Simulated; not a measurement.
# How phonons limit the conductivity of PdTe

PdTe, hexagonal, space group P6₃/mmc (No. 194); a = 4.157 Å and c = 5.612 Å. Computed with PBEsol: phonons by linear response on 3 × 3 × 2 wavevectors and couplings interpolated to a 24 × 24 × 12 mesh, at the computed lattice constants.

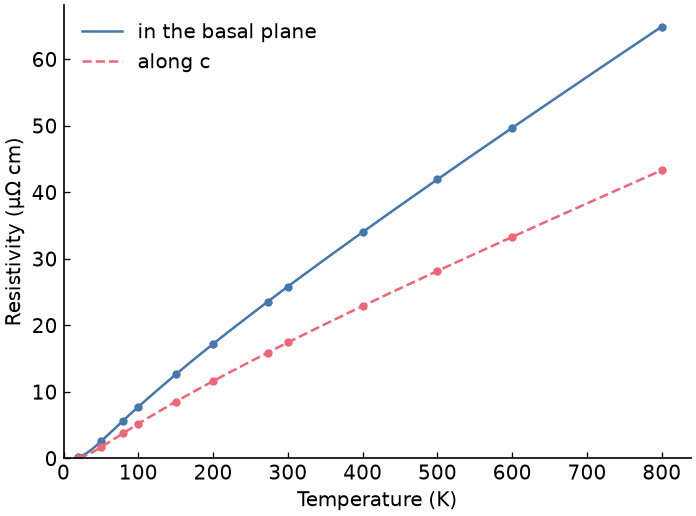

At 300 K scattering by phonons gives 25.9 μΩ cm in the basal plane and 17.4 μΩ cm along c. Above room temperature the resistivity in the basal plane rises as T to the power 0.94, almost in proportion to T. Between 20 and 50 K the resistivity rises as T to the power 2.7: fewer phonons are excited, and those that are scatter electrons through small angles. Between the two finest meshes of electron states the mean over directions at 300 K still changes by 4 %. Impurities, defects and surfaces, which add to the resistivity of a real sample, are left out.

Run time: 1.9 min on 1 × NVIDIA GB200 (shared by up to 2 runs) with 16 threads of Arm Neoverse V2, shared host (DFPT phonons and electron-phonon coupling, PBEsol, TePd, 4 atoms, k-mesh 15×15×10, cutoff 420 eV, q-mesh 3×3×2, dense mesh 24×24×12).
